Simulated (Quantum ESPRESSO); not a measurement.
# Neighbours in RbBr, shell by shell

RbBr in the cubic space group Fm3̄m, a = 6.665 Å. Cell and atoms were relaxed with LDA in Quantum ESPRESSO.

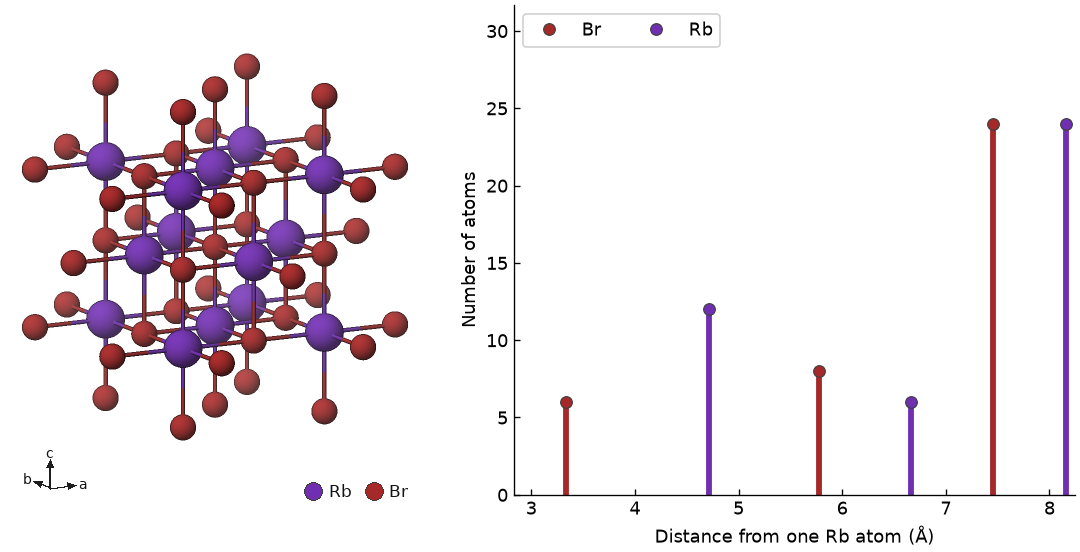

Counting outward from one Rb, the atoms come in shells: 6 Br at 3.33 Å, 12 Rb at 4.71 Å, 8 Br at 5.77 Å and 6 Rb at 6.66 Å. These are the distances at which a pair distribution function of the crystal peaks. The nearest other Rb atoms lie 4.71 Å away, 1.41 times as far as the first shell.

```
distance (Å)  element  atoms
       3.332       Br      6
       4.713       Rb     12
       5.772       Br      8
       6.665       Rb      6
       7.452       Br     24
       8.163       Rb     24
```

Cost of the run (Quantum ESPRESSO's pw.x, cell relaxation, LDA, RbBr, 2 atoms, k-mesh 4×4×4, cutoff 612.3 eV): 25 s of wall time on 4 MPI ranks of Arm Neoverse V2, shared host.

[This study's Quantum ESPRESSO runs used version 7.5.]
